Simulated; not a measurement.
# 1T-CdBr₂ bilayer: X-ray emission and the states behind it

1T-CdBr₂ bilayer, a = 3.950 Å in the plane. Calculated with the PBEsol functional (a plane-wave cutoff of 420 eV and 12 × 12 × 1 k-points). Each emission line was made from the density of states around the emitting atom, broadened by 0.3 eV (Gaussian, full width), by the core hole's lifetime and by 0.08 eV more for each eV of depth, for the lifetime of the hole that is left in the band, without transition matrix elements; energies count from the valence-band top, not from the core level.

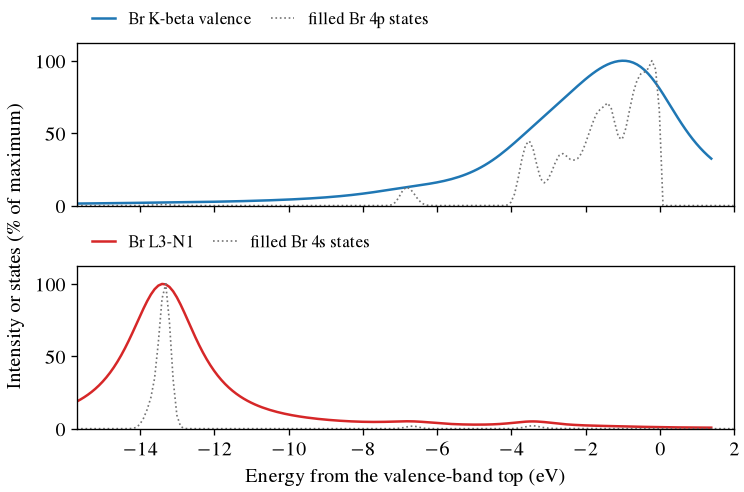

Maxima of at least 15 % of a line's height: Br K-beta valence at −1.0 eV; Br L3-N1 at −13.4 eV. Each line shows only some of the states around its own atom: Br K-beta valence the p states of Br; Br L3-N1 the s states of Br.

Cost of the run (SCF, states at listed k-points, fields at the nuclei and DOS, PBEsol, CdBr2, 6 atoms, k-mesh 12×12×1, cutoff 420 eV): 14 s of wall time on 4 threads of Intel Xeon Platinum 8488C (Sapphire Rapids), shared host.
